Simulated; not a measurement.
# Counting the atoms in a cell of TiC

TiC, cubic, space group Fm3̄m (No. 225); a = 4.293 Å. Cell and atoms were relaxed with PBEsol.

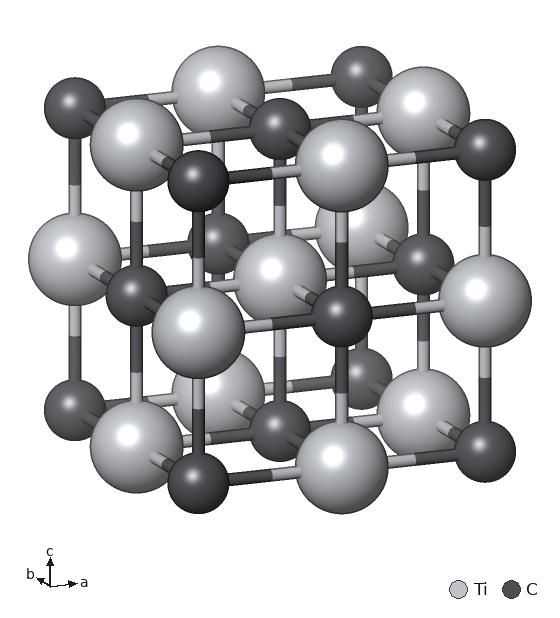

An atom on a face belongs half to this cell, one on an edge a quarter and one at a corner an eighth, since the neighbouring cells share it. That gives:

| element | place | drawn | share of each | atoms |
| --- | --- | --- | --- | --- |
| Ti | on an edge | 12 | 1/4 | 3 |
| Ti | inside | 1 | 1 | 1 |
| C | at a corner | 8 | 1/8 | 1 |
| C | on a face | 6 | 1/2 | 3 |

So the cell holds 4 Ti and 4 C, which is four formula units of TiC.

Its volume is 79.13 Å³ and the atoms in it weigh 239.51 u, so the density is 239.51 × 1.6605 / 79.13 = 5.03 g/cm³.

The run (cell relaxation, PBEsol, TiC, 2 atoms, k-mesh 20×20×20, cutoff 420 eV) took 7.5 s on 4 threads of Arm Neoverse V2, shared host.
